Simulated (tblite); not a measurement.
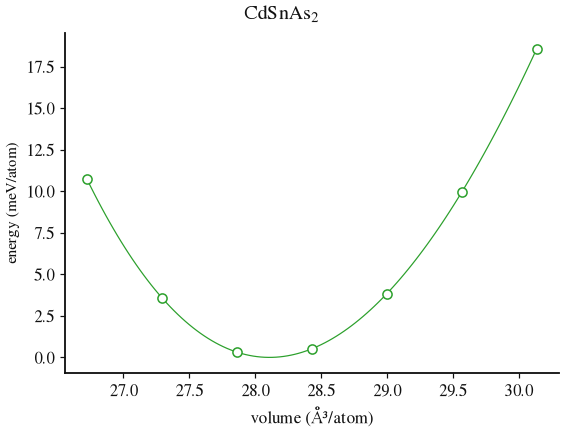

Plotted: energy against volume for CdSnAs₂, space group I-42d (No. 122).

Cell as given: a = 7.426 Å, b = 7.426 Å, c = 7.426 Å, α = 131.11°, β = 131.11°, γ = 71.64°; 8 atoms.

Computed with tblite 0.8.0: tight-binding or semiempirical theory, no spin polarisation; energies at scaled volumes of the given cell, shape and fractions fixed, counted from the fit's minimum, third-order Birch-Murnaghan fit. Level: GFN1-xTB.

- k mesh: 1×1×1
- occupations: Fermi–Dirac
- smearing width: 0.05 eV
- potentials: the method's own minimal valence basis
- program settings: supercell 2,2,3

The numbers behind the figure:

| volume (Å³/atom) | energy (meV/atom) |
| --- | --- |
| 26.72 | 10.71 |
| 27.29 | 3.58 |
| 27.86 | 0.31 |
| 28.43 | 0.52 |
| 29.00 | 3.83 |
| 29.57 | 9.93 |
| 30.14 | 18.56 |

Keep in mind: gamma point supercell; shape and atomic fractions are frozen while scaling, which makes layered, chain and framework solids too stiff.

Timing: 8 timed runs behind this needed 7.9 to 57 s of wall time each (median 8.2 s), on one thread of Intel Xeon 6975P-C (Granite Rapids). The hosts were shared with other jobs.
